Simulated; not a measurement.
# CuF₂: spin-wave dispersion

CuF₂, monoclinic, space group P2₁/c (No. 14), with a = 3.320 Å, b = 4.540 Å, c = 5.343 Å and β = 121.4°. Magnons computed with PBEsol with a Hubbard term (U − J = 6.0 eV on Cu, a chosen value on which the result depends), from exchange couplings between the atomic moments.

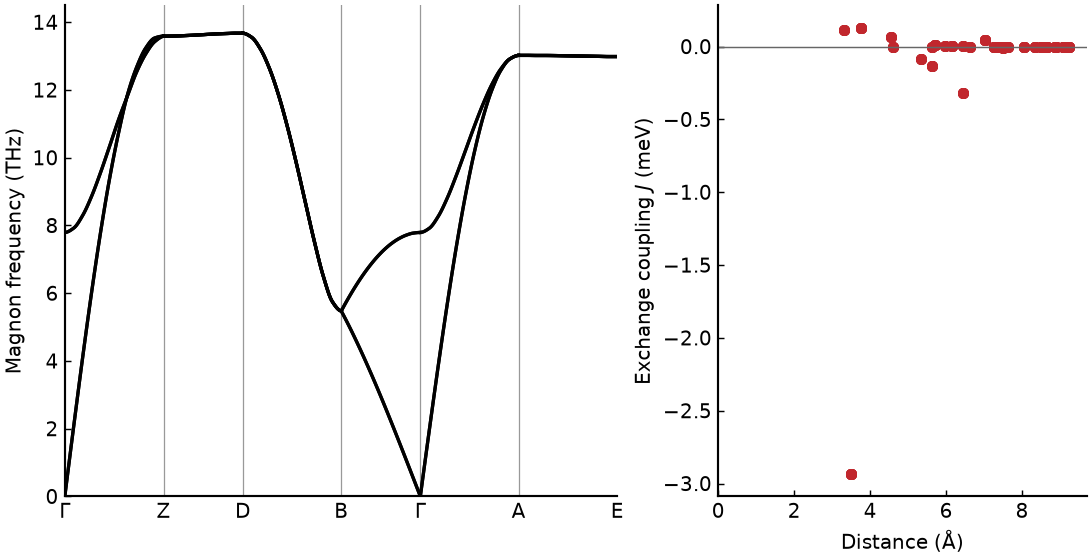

The order computed is antiferromagnetic, with moments of 0.77 μB on Cu. Of the magnetic orders that were compared for this material it has the lowest energy; the real crystal may still order differently. Four branches, one for each magnetic atom of the cell and coinciding in pairs, reach up to 13.68 THz, at D. From Γ towards Z the energy starts out roughly in proportion to the wavevector, as it should in an antiferromagnet. The right-hand panel shows the strongest couplings. The largest, −2.9 meV between Cu atoms 3.51 Å apart, favours antiparallel moments. Energies are minus the sum of J e·e′ over all pairs, each counted twice, with unit vectors e. The energy of a magnon is set by couplings divided by the moment that turns. Here that is 1.0 μB an atom, more than the 0.8 μB inside the region counted as the atom: part of the spin density lies outside it. The path runs in the Brillouin zone of the magnetic cell, which is smaller than that of the crystal. The calculation knows no magnetic anisotropy, which would open a small gap at Γ.

Cost of the run (SCF, exchange couplings and bands, from a saved state, PBEsol+U, spin-polarised, CuF2, 12 atoms, k-mesh 4×6×6, cutoff 420 eV): 19 min of wall time on 4 threads of Arm Neoverse V2, shared host. The earlier runs whose files it reads are not counted.
